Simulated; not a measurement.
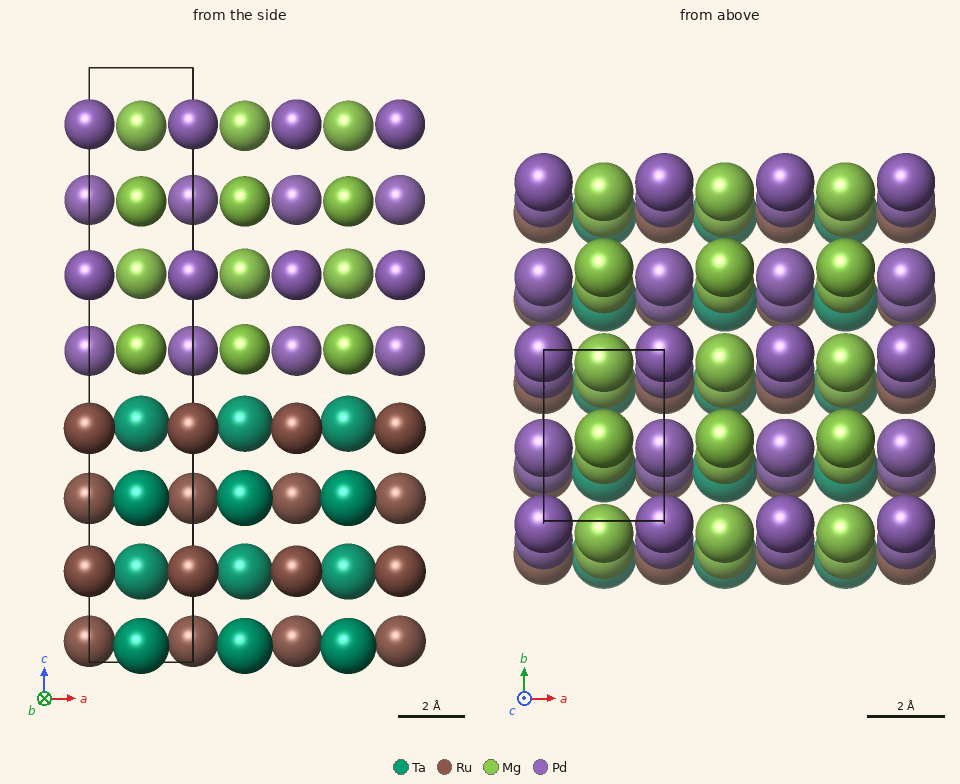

A spheres-only picture of a periodic stack of two materials, seen from the side and from above; the box is the simulation cell in a reduced setting, and 3×2 cells are drawn in the plane (a layer on the cell's face shows at both ends).

Which materials form the stack, and in what orientation?

Answer. TaRu (1 1 0) (Pm-3m, 8 atoms) and MgPd (1 1 0) (Pm-3m, 8 atoms).

Give the in-plane cell and the period of the stack.

Answer. The in-plane vectors are 3.17 and 4.49 Å long, those of TaRu, to which MgPd is strained; the stack repeats after 18.2 Å.

The atoms and the stacking vector were relaxed with DFT PBE, scalar-relativistic, plane waves, PAW, the in-plane cell held. The two parents, named as they started, are listed structures, not always the stable forms, and thin layers can change their stacking on relaxation.

The PBE cell relaxation behind this (16 atoms in its input) took 2.5 min (wall time) on 2 threads of AMD EPYC 9R45 (Zen 5), with a peak memory of 1.8 GiB. The host was shared with other jobs. The program was a development build.
